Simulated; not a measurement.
**Single-point calculation, with input and output: Ni**

Ni (I4/mmm, 2 atoms in the cell), computed with DFT, PBE, dispersion d3bjatm, plane waves, PAW, spin-polarised.

The structure derives from an entry of the Crystallography Open Database. Figures and captions count atoms from 1; the log counts them from 0 in places.

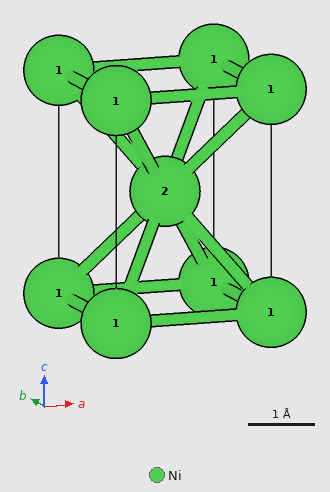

**Figure 1.** The structure as given in the input (ball-and-stick view of the cell of the calculation, seen slightly off an axis; atoms are numbered from 1 in the order of the input). Near neighbours in the crystal (not all of them lie inside the picture): Ni has 12 Ni at 2.47 to 2.51 Å.

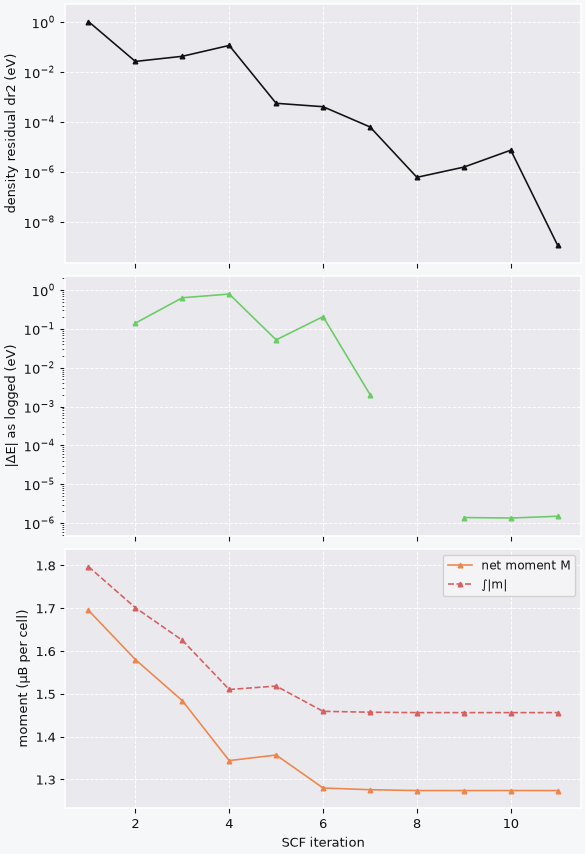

**Figure 2.** Convergence of the self-consistent field: density residual dr2, size of the energy change and magnetic moment against the SCF iteration. The residual falls unevenly and jumps up by a factor of two or more 3 times on the way down. The net moment goes from 1.7 to 1.3 μB per cell.

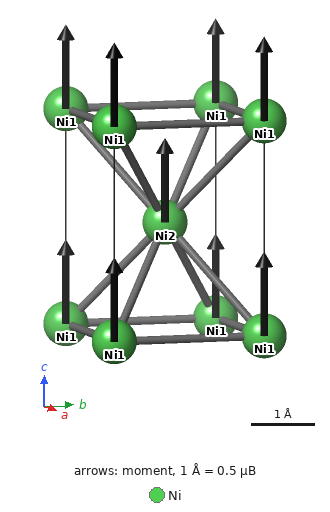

**Figure 3.** Magnetic moments of the sites as black arrows (ball-and-stick view of the cell of the calculation, seen slightly off an axis; atoms are numbered from 1 in the order of the input); small moments hardly show. The run is collinear, so the axis drawn is arbitrary. Site moments: Ni1, Ni2 (0.68 μB). They are counted near the atoms and needn't add up to the moment of the cell.

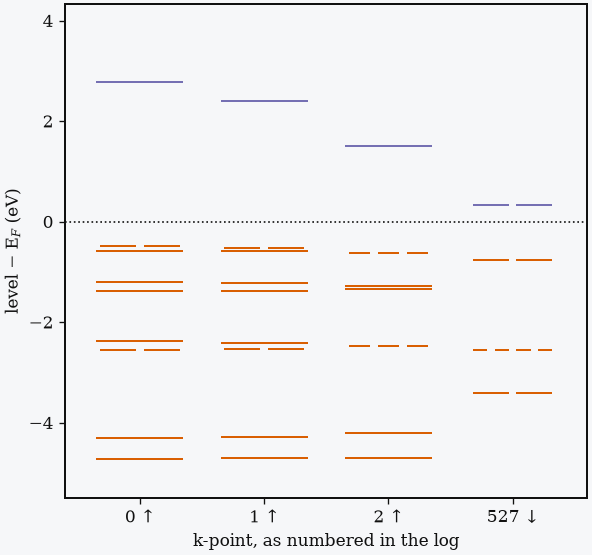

**Figure 4.** Kohn–Sham levels near the Fermi level (dotted) at the few k-points that the log prints; levels within 0.02 eV of each other stand side by side. The system is metallic on the full mesh.

The input and output of the run follow.

The input:
```yaml
crystal:
  lattice:
    - [1.7725798503, 1.7725798503, 0.0]
    - [-1.7725798503, 1.7725798503, 0.0]
    - [0.0, 0.0, 3.448150872]
  atoms:
    - { symbol: Ni, position: [0.0, 0.0, 0.0], spin: 0.75 }
    - { symbol: Ni, position: [0.5, 0.5, 0.5], spin: 0.75 }
basis:
  ecutwfc: 420
kpoints:
  mp_grid: { grid: [20, 20, 14] }
hamiltonian:
  xc: pbe
  dispersion: d3bjatm
scf:
  occupations: { method: methfessel_paxton, width: 0.05 }
output:
  forces: true
  eigenvalues: true
  stress: true
magnetization:
  spin_polarized: true
```

Command:
```bash
dft run input.yaml --threads 1 --pin off --max-ram 2560MiB --backend cpu --events-out ev --progress --plain --runs-dir out
```

Log:
```
Engine: dft, x86_64-unknown-linux-gnu
Pseudopotentials: kind: paw
Pseudopotential: Ni, paw, valence charge 18, recommended cutoff 420 eV (normal), Ni.paw
Functional definition: PBE
  parameter kappa = 0.804
  parameter beta = 0.06672455060314922
  exchange = pbe_x(kappa = kappa, mu = beta*pi^2/3)
  correlation = pbe_c(beta = beta)
Crystal: 2 atoms, lattice volume = 21.668 Å³
Basis set: ecut = 420 eV, 419 PW (Γ), exchange–correlation on 36×36×48 points (8 copies of the dense FFT grid, shifted against one another)
Bands: 23, of which v1, the nominal top of the filled ones, is band 18 counted from 1 (17 counted from 0)
Symmetry: 32 space group operations
Space group: I4/mmm (ITA 139), of the structure as read, at distance tolerance 2.8e-5 Å
Magnetic group: BNS 139.531 (UNI 1191), of the structure as read, at distance tolerance 2.8e-5 Å
k-points: 528 of 5600
Non-local potential: Ni, projectors of the file, l = 0: 3, l = 1: 2, l = 2: 3, l = 3: 1
PAW form: soft (Blöchl's): semilocal exchange-correlation on the pseudo side does not see the compensation charge
PAW one-centre angular grid: Ni, 590 points (default); XC on 64 Gauss nodes
Initial density: superposition of atomic densities (chi_scale 0.1, normalization cell)
Starting moments: Σ|m| = 1.5 μB on 2 of 2 sites
Initial wavefunctions: pseudopotential atomic-orbital guess
Functional: x = pbe(κ = 0.804, μ = 0.2195149727645171), c = pbe(β = 0.06672455060314922)
iter 1 solved again at ethr=2.93e-3 eV; its pass at ethr=3.10e-3 eV (dr2=1.06e0 eV) is discarded
SCF iter   1: F=—  HF=-11678.718164 eV  |F-HF|=—  |Δ(HF+E_count)|=         —  Δρ=8.25e-2 (↑1.15e-2 ↓8.25e-2)  dr2=1.06e0  dr2_m=2.89e-1  M=1.695 μB ∫|m|=1.797 μB  β_m=0.30  ethr=2.93e-3  ⟨swp⟩=1.0  Hψ=122139  notcnv=0
Mixer restart at iter 1: flushing history
preconditioner: auto → none  [metal: Δε(μ)=0.001 eV  Ē_g=9.405 eV  σ=0.050 eV  W_gap=0.01  n_scr=6 (ndim 8)  ℏωp=35.7 eV  f_vac=0.000  D(μ)=2.76/eV (n_scr^D=36)  sad-step TF]
SCF iter   2: F=—  HF=-11678.577438 eV  |F-HF|=—  |Δ(HF+E_count)|=   1.41e-1  Δρ=2.74e-2 (↑2.74e-2 ↓1.88e-2)  dr2=2.68e-2  dr2_m=7.90e-2  M=1.580 μB ∫|m|=1.701 μB  β_m=0.32  ethr=2.93e-3  ⟨swp⟩=2.1  Hψ=36987  notcnv=0
SCF iter   3: F=—  HF=-11679.213407 eV  |F-HF|=—  |Δ(HF+E_count)|=   6.36e-1  Δρ=1.82e-2 (↑1.82e-2 ↓1.01e-2)  dr2=4.30e-2  dr2_m=1.29e-2  M=1.484 μB ∫|m|=1.625 μB  β_m=0.51  ethr=7.45e-5  ⟨swp⟩=2.3  Hψ=48107  notcnv=0  defer=500
SCF iter   4: F=—  HF=-11680.005466 eV  |F-HF|=—  |Δ(HF+E_count)|=   7.92e-1  Δρ=2.10e-2 (↑1.05e-2 ↓2.10e-2)  dr2=1.17e-1  dr2_m=8.35e-3  M=1.344 μB ∫|m|=1.510 μB  β_m=0.30  ethr=7.45e-5  ⟨swp⟩=2.4  Hψ=46048  notcnv=0  defer=501
SCF iter   5: F=—  HF=-11680.057792 eV  |F-HF|=—  |Δ(HF+E_count)|=   5.23e-2  Δρ=4.14e-3 (↑2.14e-3 ↓4.14e-3)  dr2=5.66e-4  dr2_m=1.18e-3  M=1.357 μB ∫|m|=1.518 μB  β_m=0.62  ethr=7.45e-5  ⟨swp⟩=2.6  Hψ=45249  notcnv=0  defer=575
SCF iter   6: F=—  HF=-11680.265480 eV  |F-HF|=—  |Δ(HF+E_count)|=   2.08e-1  Δρ=1.25e-3 (↑1.25e-3 ↓5.47e-4)  dr2=4.13e-4  dr2_m=3.56e-5  M=1.280 μB ∫|m|=1.459 μB  β_m=0.66  ethr=1.57e-6  ⟨swp⟩=2.6  Hψ=56144  notcnv=0  defer=607
SCF iter   7: F=—  HF=-11680.267533 eV  |F-HF|=—  |Δ(HF+E_count)|=   2.05e-3  Δρ=4.43e-4 (↑4.43e-4 ↓2.42e-4)  dr2=6.40e-5  dr2_m=4.12e-6  M=1.276 μB ∫|m|=1.457 μB  β_m=0.83  ethr=1.15e-6  ⟨swp⟩=2.1  Hψ=36752  notcnv=0  defer=600
SCF iter   8: F=—  HF=-11680.265699 eV  |F-HF|=—  |Δ(HF+E_count)|=         —  Δρ=1.23e-4 (↑1.94e-5 ↓1.23e-4)  dr2=6.16e-7  dr2_m=8.02e-7  M=1.274 μB ∫|m|=1.456 μB  β_m=0.83  ethr=1.78e-7  ⟨swp⟩=2.1  Hψ=37043  notcnv=0  defer=600
Mixer restart at iter 8: flushing history
iteration 8: the input's own smearing fills from here on; a Gaussian of 0.05 eV has filled iterations ahead of it
SCF iter   9: F=—  HF=-11680.265701 eV  |F-HF|=—  |Δ(HF+E_count)|=   1.39e-6  S|Δr|=    0.00e0  Δρ=7.33e-5 (↑5.78e-5 ↓7.33e-5)  dr2=1.58e-6  dr2_m=1.15e-7  M=1.274 μB ∫|m|=1.456 μB  β_m=0.83  ethr=1.71e-9  ⟨swp⟩=2.0  Hψ=42673  notcnv=0  defer=600
SCF iter  10: F=—  HF=-11680.265702 eV  |F-HF|=—  |Δ(HF+E_count)|=   1.35e-6  S|Δr|=    0.00e0  Δρ=1.45e-4 (↑1.10e-4 ↓1.45e-4)  dr2=7.52e-6  dr2_m=1.01e-7  M=1.274 μB ∫|m|=1.456 μB  β_m=0.57  ethr=1.71e-9  ⟨swp⟩=2.1  Hψ=43111  notcnv=0  defer=600  recentre
SCF iter  11: F=-11680.265700 eV  HF=-11680.265700 eV  |F-HF|=2.47e-9  |Δ(HF+E_count)|=   1.50e-6  S|Δr|=    0.00e0  Δρ=5.45e-6 (↑3.69e-6 ↓5.45e-6)  dr2=1.15e-9  dr2_m=3.65e-9  M=1.274 μB ∫|m|=1.456 μB  ethr=2.78e-10  ⟨swp⟩=5.5  Hψ=118171  notcnv=0
SCF 1 converged in 11 iterations: F = -11680.265700 eV  dr2 = 1.15e-9
  greatest PAW one-centre occupation: 1.001 electrons in one spin orbital (limit 2), on the Ni atom at site 1 (counted from 0), in its partial waves of l = 1
this state was not tested for a lower state beside it, because cold or Methfessel-Paxton smearing, or corrected tetrahedra, fill the levels in a way that the test cannot read (fill_not_monotonic; see scf.lower_state_search)
SCF converged after 11 iterations
Magnetization: 1.2738 μB (18.6369 up, 17.3631 down)
Absolute magnetization: 1.4580 μB (∫|ρ↑−ρ↓|, with the PAW one-centre terms)
Spin contamination: 0.0141 ħ² per cell (⟨S²⟩ above its minimum at these occupations)
Per-site moments (μB) at R_I (Å): [(0.6762941580417581, 1.0200079463842724), (0.6762941580417574, 1.0200079463842724)]
Free energy (F): -11680.265700 eV
Harris-Foulkes:  -11680.265700 eV  (|F-HF|=2.47e-9)
Internal energy: -11680.265682 eV  (E = F + TS)
E sigma→0 (E₀):  -11680.265696 eV
Entropy (-TS):   -0.000018 eV (-0.009 meV/atom)
Fermi energy:    18.294031 eV
--- Per-component energies (eV) ---
  E_band       = -565.533759
  E_kinetic    = 564.366875
  E_local      = -6860.112753  (includes V_loc(G=0)·N_el)
  E_nonlocal   = 1270.932572
  E_hartree    = 2863.953735
  E_xc         = -169.696923
  E_vxc        = -218.830746  (∫ρ·V_xc dr)
  E_paw        = -3259.132073  (= ΣΔE_a)
  E_vpaw       = -1049.801635  (= ΣTr[D̂ρ^β])
  E_aug_tail   = 0.000938  (compensation charges beyond the density's cutoff)
  E_ewald      = -6089.750305
  E_disp       = -0.827749  (pairwise vdW)
  E_smearing   = -0.000018  (= −TS)
  E_closure    = -0.000000  (closes the sum)
  Σ components = -11680.265700   (vs F -11680.265700, Δ=0.00e0)
--- Forces (eV/Å), atoms counted from 1 ---
  atom   1  Ni     0.00000000    -0.00000000     0.00000000
  atom   2  Ni     0.00000000    -0.00000000     0.00000000
  max |Σ_I F_I| component: 8.90e-29 eV/Å
--- Stress (GPa, compression-positive) ---
       -5.641321      -0.000000       0.000000
       -0.000000      -5.641321      -0.000000
        0.000000      -0.000000      -2.356309
  P = ⅓ Tr σ = -4.5463 GPa (-45.463 kbar)
--- Band table (eV; the first three rows and the last of 1056) ---
  k-point 0 ↑: bands = ["-85.4074", "-85.3591", "-45.8668", "-45.7572", "-45.7572", "-45.6665", "-45.6665", "-45.6541", "9.1250", "13.5752", "13.9915", "15.7462", "15.7462", "15.9118", "16.9094", "17.0958", "17.7151", "17.8005", "17.8005", "21.0748", "27.9637", "32.5955", "32.5955"]
  k-point 1 ↑: bands = ["-85.4068", "-85.3597", "-45.8643", "-45.7561", "-45.7561", "-45.6677", "-45.6677", "-45.6569", "9.1946", "13.5821", "14.0137", "15.7650", "15.7650", "15.8857", "16.9191", "17.0738", "17.7047", "17.7644", "17.7644", "20.6919", "28.4645", "32.7051", "32.7051"]
  k-point 2 ↑: bands = ["-85.4050", "-85.3615", "-45.8567", "-45.7527", "-45.7527", "-45.6710", "-45.6710", "-45.6652", "9.4017", "13.5941", "14.0795", "15.8089", "15.8213", "15.8213", "16.9480", "17.0093", "17.6600", "17.6600", "17.6740", "19.7903", "29.7220", "33.0251", "33.0251"]
  k-point 527 ↓: bands = ["-84.5111", "-84.5111", "-44.9790", "-44.9790", "-44.9790", "-44.9790", "-44.9153", "-44.9153", "14.8767", "14.8767", "15.7424", "15.7424", "15.7424", "15.7424", "17.5237", "17.5237", "18.6201", "18.6201", "26.1417", "26.1417", "26.1417", "26.1417", "28.2162"]
```

Key numbers:

- outcome: converged
- space group (tolerance 0.01 Å): I4/mmm (139)
- electrons treated: 36
- free energy: −11680.2657 eV
- Fermi energy: 18.294 eV
- gap on the k-point mesh: none (metallic)
- net moment of the cell: 1.27 μB
- integrated absolute moment: 1.46 μB
- pressure: −4.55 GPa
- largest force (length of the vector): under 0.001 eV/Å
- hardware: 1 thread of Intel Xeon @ 2.90GHz (Ice Lake), 32 GiB of memory available, shared host
- wall time: 32 s
- peak memory: 0.73 GiB

Remarks:

Settings chosen away from the usual ones: hamiltonian.dispersion set to d3bjatm; scf.occupations.method set to methfessel_paxton (from gaussian); scf.occupations.width set to 0.05 (from 0.1). The program warns: the state was not tested for a lower one.
